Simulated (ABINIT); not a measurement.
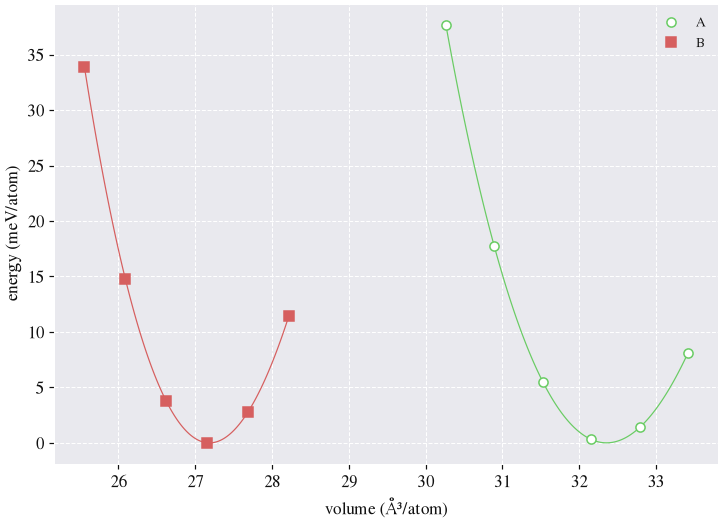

The figure compares two calculations of the energy against volume, each curve from its own zero. The first is for ThAs, space group Fm-3m (No. 225).

The cell holds 2 atoms.

How it was computed, with ABINIT 10.8.3: plane-wave DFT, no spin polarisation; energies at scaled volumes of the given cell, shape and fractions fixed, counted from the fit's minimum, third-order Birch-Murnaghan fit. Level: PBE.

k mesh 8×8×8; occupations Fermi–Dirac; smearing width 0.05 eV; potentials PseudoDojo NC SR PBE v0.4.1 standard with unnamed-code NC actinides; wave cutoff 1143 eV.

In the second, As is replaced by Sb on all its sites, which gives ThSb in the same structure. The second calculation uses wave cutoff 1088.4554 eV.

**Which of A and B is the second calculation, and what did the change do?**

A. The equilibrium volume rises from 27.19 to 32.35 Å³/atom (+19 %) and the bulk modulus falls from 99.8 to 79.2 GPa (−21 %).

For both, limits of the calculation: pressures at fixed basis lie under the slope of the energies; spin-orbit coupling left out, heavy elements.

V0 and the bulk modulus come from third-order Birch–Murnaghan fits.

Time and hardware: of two timed runs behind this (PBE equation of state; inputs of 2 atoms), the shorter took 16 min of wall time and the longer 22 min, on one thread of Arm Neoverse V1 or Arm Neoverse V2. Launch command: `abinit run.abi > log 2>&1`. The hosts were shared with other jobs.
